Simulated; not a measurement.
**BeS (F-43m): refractive index against wavelength**

The refractive index of BeS (F-43m) below the direct gap (5.65 eV on the mesh) is read from one computed spectrum, n = √(Re ε).

The structure is cubic, space group F-43m (No. 216). Conventional cell: a = 4.850 Å, b = 4.850 Å, c = 4.850 Å, α = 90.00°, β = 90.00°, γ = 90.00°. Around S on site c lie 4 Be at 2.10 Å. Be on site a has 4 S at 2.10 Å as nearest neighbours.

Method: PBE, independent particles, k-mesh 12×12×12 with interpolation inside its cells, Gaussian parameter 0.15 eV.

Launch of the response step: `dft run input.yaml --threads 4 --pin off --max-ram 8192MiB --backend cpu --events-out ev --progress --plain --runs-dir out`. The run took 4 s, on 4 threads of Arm Neoverse V1, with other jobs on the host.

```tsv
wavelength (nm)	photon energy E (eV)	n
700	1.771	2.4515
633	1.959	2.4655
532	2.331	2.4990
450	2.755	2.5476
405	3.061	2.5911
365	3.397	2.6487
308	4.025	?
```

In the single-oscillator model n² − 1 = E₀E_d/(E₀² − E²), so 1/(n² − 1) = E₀/E_d − E²/(E₀E_d) is linear in E².

Working, on the rows shown:

| x = E² (eV²) | y = 1/(n² − 1) |
| --- | --- |
| 3.13716 | 0.199607 |
| 3.83641 | 0.196901 |
| 5.43137 | 0.190658 |
| 7.59115 | 0.182141 |
| 9.37179 | 0.175015 |
| 11.5384 | 0.166234 |

Means: x̄ = 6.8177, ȳ = 0.18509. Σ(x − x̄)(y − ȳ) = -0.2134, Σ(x − x̄)² = 53.76. Slope = -0.2134 / 53.76 = -0.003969; intercept = ȳ − slope · x̄ = 0.21215. Turned back into n, the line misses the rows shown by at most 0.00083.

What does the fit predict for the withheld row, and how well does it do?

At x = 16.204 the line gives y = 0.14784, that is 2.7864. The run gave 2.7958, so the extrapolation is off by 0.0094, 3 % of the range in the table.

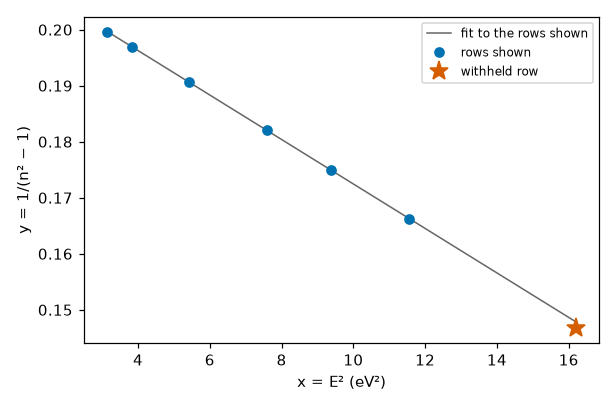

Refitted with all rows, the slope is -0.00404 and the intercept 0.21257. These give E₀ = √(intercept/−slope) = 7.25 eV and E_d = E₀/intercept = 34.1 eV; E₀ is 1.3 times the direct gap. The electronic limit at long wavelengths, without lattice vibrations, is n = √(1 + 1/intercept) = 2.388. The cell comes from an older database entry, whose edges can be off by a per cent or so. Excitons are left out and so are local fields; PBE gaps are as a rule too small.

[Logs are printed without paths, hosts, clocks, repeated set-up lines and the standing remarks that a program may print on its own settings, such as how far it seeks lower states.]
